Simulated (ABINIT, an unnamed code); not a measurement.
# Quasiparticle gap of BeTe (F-43m) in ABINIT, part 3 of 3

Aim: the G0W0 gap of BeTe (F-43m) on PBE, step by step.

ABINIT 10.8.3; PBE and many-body steps on it, plane waves. Known limits of the many-body steps: not at the basis limit; no spin-orbit coupling.

So far. Step 4 (Empty states on the mesh, 6×6×6 mesh, 429 bands): On this mesh the gap is 2.027 eV. Step 5 (Screening, 6×6×6 mesh, 180 bands, screening to 212.2 eV): Local fields lower ε∞ by 14 %.

**6. Self-energy, 6×6×6 mesh, 180 bands, screening to 212.2 eV**

The self-energy is evaluated for the states that the input lists, and the levels follow from it, in one-shot runs by the linearised quasiparticle equation.

This step: G0W0 on PBE, plane waves, norm-conserving pseudopotentials.

run.abi reads:

```
acell 3*1.0 Angstrom
rprim 
  -0.000000000000 2.831458787600 2.831458787600
  2.831458787600 0.000000000000 2.831458787600
  2.831458787600 2.831458787600 0.000000000000
ntypat 2
znucl 4 52
natom 2
typat 1 2
xred 
  0.000000000000 0.000000000000 0.000000000000
  0.750000000000 0.750000000000 0.750000000000
pp_dirpath "pseudos"
pseudos "Be.upf, Te.upf"
ecut 49
ngkpt 6 6 6
nshiftk 1
shiftk 0 0 0
kptopt 1
chksymbreak 0
istwfk *1
occopt 1
irdwfk 1
optdriver 4
nband 180
gwcalctyp 0
ecutsigx 49
symsigma 1
nkptgw 2
kptgw 
  0.0000000000 0.0000000000 0.0000000000
  0.5000000000 0.5000000000 0.0000000000
bdgw 
  12 17
  13 16
ecuteps 7.8
irdscr 1
ppmodel 1
indata_prefix "in"
outdata_prefix "out"
tmpdata_prefix "tmp"
```

Started as:

```
$ OMP_NUM_THREADS=1 mpirun -n 8 abinit run.abi > log
```

Numbers of over 12 decimals in the logs are rounded to 6 here.

The program printed:

```text
.Version 10.8.3 of ABINIT. v10.8.2 released Aug 2026.

 Symmetries : space group F-4 3 m (#216); Bravais cF (face-center cubic)
[... echo of the input left out ...]
== DATASET  1 ==================================================================
-   mpi_nproc: 8, omp_nthreads: 1 (-1 if OMP is not activated)

--- !DatasetInfo
iteration_state: {dtset: 1, }
dimensions: {natom: 2, nkpt: 16, mband: 180, nsppol: 1, nspinor: 1, nspden: 1, mpw: 5040, }
cutoff_energies: {ecut:  49.0, pawecutdg:  -1.0, }
electrons: {nelect:   2.80000000E+01, charge:   0.00000000E+00, occopt:   1.00000000E+00, tsmear:   1.00000000E-02, }

 SIGMA: Calculation of the GW corrections

 Based on a program developped by R.W. Godby, V. Olevano, G. Onida, and L. Reining.
 Incorporated in ABINIT by V. Olevano, G.-M. Rignanese, and M. Torrent.
.Using double precision arithmetic ; gwpc =  8

[... cell and pseudopotentials left out ...]
--------------------------------------------------------------------------------

 ==== K-mesh for the wavefunctions ====
 Number of points in the irreducible wedge :    16
[... list of points left out ...]
 Together with 24 symmetry operations and time-reversal symmetry
 yields   216 points in the full Brillouin Zone.

 ==== Q-mesh for screening function ====
 Number of points in the irreducible wedge :    16
[... list of points left out ...]
 Together with 24 symmetry operations and time-reversal symmetry
 yields   216 points in the full Brillouin Zone.

 vcoul_init : cutoff-mode = AUXILIARY_FUNCTION
 q-points for optical limit:   1
     1)      0.000010    0.000020    0.000030
 setmesh: FFT mesh size selected  =    48x   48x   48
          total number of points  =       110592

 Number of electrons calculated from density =   28.0000; Expected =   28.0000
 average of density, n =  0.091390
 r_s =    1.3772
 omega_plasma =   29.1612 [eV]

 === KS Band Gaps ===
  >>>> For spin  1
   Minimum direct gap =   3.6438 [eV], located at k-point      :   0.0000  0.0000  0.0000
   Fundamental gap    =   2.0272 [eV], Top of valence bands at :   0.0000  0.0000  0.0000
                                       Bottom of conduction at :   0.5000  0.5000  0.0000
 SIGMA fundamental parameters:
 PLASMON POLE MODEL  1
 number of plane-waves for SigmaX                 5029
 number of plane-waves for SigmaC and W            331
 number of plane-waves for wavefunctions          5029
 number of bands                                   180
 number of independent spin polarizations            1
 number of spinorial components                      1
 number of k-points in IBZ                          16
 number of q-points in IBZ                          16
 number of symmetry operations                      24
 number of k-points in BZ                          216
 number of q-points in BZ                          216
 number of frequencies for dSigma/dE                 9
 frequency step for dSigma/dE [eV]                0.25
 number of omega for Sigma on real axis              0
 max omega for Sigma on real axis  [eV]           0.00
 zcut for avoiding poles [eV]                     0.10

 EPSILON^-1 parameters (SCR file):
 dimension of the eps^-1 matrix on file            331
 dimension of the eps^-1 matrix used               331
 number of plane-waves for wavefunctions          5029
 number of bands                                   180
 number of q-points in IBZ                          16
 number of frequencies                               2
 number of real frequencies                          1
 number of imag frequencies                          1

 matrix elements of self-energy operator (all in [eV])

 Perturbative Calculation

--- !SelfEnergy_ee
iteration_state: {dtset: 1, }
kpoint     : [   0.000,    0.000,    0.000, ]
spin       : 1
KS_gap     :    3.644
QP_gap     :    4.727
Delta_QP_KS:    1.083
data: !SigmaeeData |
     Band     E0 <VxcDFT>   SigX SigC(E0)      Z dSigC/dE  Sig(E)    E-E0       E
       12   5.603 -13.358 -15.092   0.681   0.804  -0.244 -14.204  -0.846   4.756
       13   5.603 -13.358 -15.092   0.681   0.804  -0.244 -14.204  -0.846   4.756
       14   5.603 -13.358 -15.092   0.681   0.804  -0.244 -14.204  -0.846   4.756
       15   9.247 -10.418  -5.939  -4.185   0.803  -0.245 -10.182   0.237   9.483
       16   9.247 -10.418  -5.939  -4.185   0.803  -0.245 -10.182   0.237   9.483
       17   9.247 -10.418  -5.939  -4.185   0.803  -0.245 -10.182   0.237   9.483

--- !SelfEnergy_ee
iteration_state: {dtset: 1, }
kpoint     : [   0.500,    0.500,    0.000, ]
spin       : 1
KS_gap     :    4.605
QP_gap     :    5.616
Delta_QP_KS:    1.010
data: !SigmaeeData |
     Band     E0 <VxcDFT>   SigX SigC(E0)      Z dSigC/dE  Sig(E)    E-E0       E
       13   3.025 -11.867 -14.660   1.515   0.790  -0.266 -12.877  -1.010   2.015
       14   3.025 -11.867 -14.660   1.515   0.790  -0.266 -12.877  -1.010   2.015
       15   7.630  -8.969  -5.172  -3.797   0.817  -0.224  -8.969   0.000   7.630
       16   8.313  -9.819  -5.887  -3.842   0.811  -0.233  -9.747   0.073   8.385

== END DATASET(S) ==============================================================
================================================================================

 -outvars: echo values of variables after computation  --------
           etotal      0.0000000000E+00
            nband         180
             nkpt          16
          spgroup         216
 [... the other variables as echoed above ...]

 Calculation completed.
```

Numbers from this step:

* G0W0 gap on the points computed: 2.874 eV
* starting gap on the mesh: 2.027 eV
* k of the valence top: 0, 0, 0
* k of the conduction bottom: 0.5, 0.5, 0
* Z at the valence top: 0.804
* Z at the conduction bottom: 0.817
* least direct G0W0 gap on the computed points: 4.727 eV

The gap on the mesh goes from 2.03 eV to 2.87 eV, a correction of +0.85 eV.

Limits: finite bands, cutoff and mesh; no spin-orbit coupling. v1 is the top filled band, c1 the lowest empty one. Levels before and after the correction, in eV, zero at the valence-band top of each column:

```csv
,conduction bottom,valence top
Kohn-Sham,2.03,0.00
G0W0,2.87,0.00
```

```
                       level  energy (eV)
Kohn-Sham            Γ v3-v1        0.000
Kohn-Sham            Γ c1-c3        3.644
Kohn-Sham  (0.5 0.5 0) v2-v1       -2.578
Kohn-Sham     (0.5 0.5 0) c1        2.027
Kohn-Sham     (0.5 0.5 0) c2        2.710
     G0W0            Γ v3-v1        0.000
     G0W0            Γ c1-c3        4.727
     G0W0  (0.5 0.5 0) v2-v1       -2.741
     G0W0     (0.5 0.5 0) c1        2.874
     G0W0     (0.5 0.5 0) c2        3.629
```

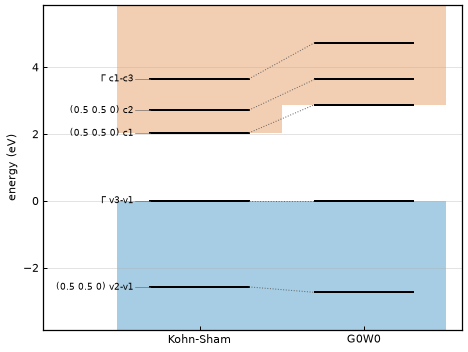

Levels before and after the correction. Shaded: valence and conduction bands.

**8. Summary of results**

```yaml
pbe_gap: 2.03 eV, indirect
g0w0_gap_on_the_mesh: 2.87 eV
gw_settings: 6×6×6 mesh, 180 bands, screening to 212.2 eV, Godby-Needs plasmon pole
known_limits: not at the basis limit; no spin-orbit coupling
```

G0W0 moves the gap on the mesh from 2.03 eV to 2.87 eV (+0.85 eV), with Z of 0.80 and 0.82 at the edges. Local fields lower the RPA ε∞ on this mesh from 8.48 to 7.33. Only 2 of the mesh's irreducible points were corrected, so a valley elsewhere could overtake. The dearest step here is «screening». Against experiment, by G0W0@PBE: the gap of 2.87 eV lies +0.17 eV from the measured 2.7 eV (indirect, quoted 1997); the gap of 2.87 eV lies +0.07 eV from the measured 2.8 eV (indirect, quoted 1997). The calculation has static nuclei and no excitons; a measured gap holds zero-point and thermal motion, which mostly lowers it. With atoms this heavy the missing spin-orbit coupling can matter too. Bands and cutoff are finite, so the gap is not at the basis limit. The miss can reach some tenths of an eV and take either sign; the mesh is an error of its own. In the G0W0 run levels were corrected at 2 k points alone, so a gap called «on the mesh» is the least over those, and an edge elsewhere would be missed.

[Paths, hosts, dates, memory and timing lines, banners, echoed tables and standing remarks are left out of the program output.]

[Logs are printed without paths, hosts, clocks, repeated set-up lines and the standing remarks that a program may print on its own settings, such as how far it seeks lower states.]

[Runs of the session that timed out or met a known fault of the program may be left out.]

[Hosts, paths, dates, database ids (printed as entryN), source tags and the programs' standing remarks are cut or masked in the printed files.]

[G0W0 gaps are taken among the corrected bands and points alone; a level outside them can change the order at an edge.]

[Where the unnamed code stands beside ABINIT at settings called matched, ABINIT's density can come from a denser mesh and the files from another edition; pairs whose starting gaps differed by over 0.03 eV were left out, so agreement reads better than it is.]
